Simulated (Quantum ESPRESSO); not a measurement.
# Infrared spectrum of TlCl from first principles

TlCl (space group Fm3̄m, No. 225); a = 6.194 Å. The modes were computed with LDA in Quantum ESPRESSO, at the computed lattice constants. Each line is drawn with a width of 4 cm⁻¹, chosen for the plot; the lines are those of transverse modes, and the longitudinal ones of polar modes lie higher.

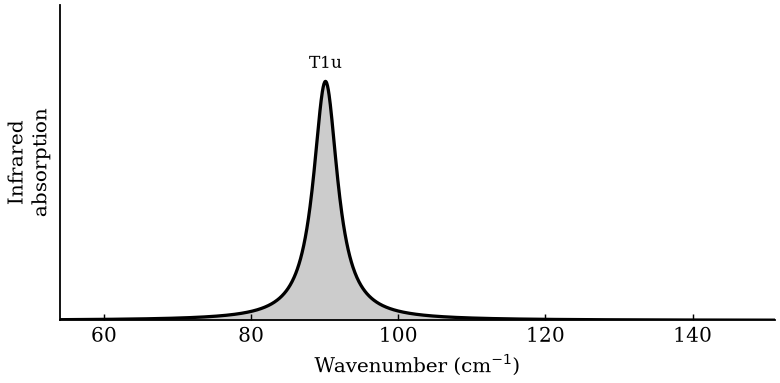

With two atoms in the primitive cell there are 3 optical modes. The two transverse ones lie at 90.1 cm⁻¹; the longitudinal one is lifted by its electric field.

TlCl normally takes another structure (Pm3̄m).

Measured cost of this study's runs, whether or not they are used above (LDA, TlCl, 2 atoms, k-mesh 6×6×6, cutoff 62 Ry), on shared hosts:

| program | run | hardware | wall time |
| --- | --- | --- | --- |
| Quantum ESPRESSO's pw.x | SCF | 4 MPI ranks of Arm Neoverse V2 | 4.1 s |
| Quantum ESPRESSO's ph.x | phonons by linear response | 4 MPI ranks of Arm Neoverse V2 | 71 s |
| Quantum ESPRESSO's dynmat.x | zone-centre modes, IR and Raman | 1 thread of Arm Neoverse V2 | 0.46 s |

Each time is that of one step. Some steps read the files of earlier runs, which need not all be listed here.

[This study's Quantum ESPRESSO runs used version 7.5.]
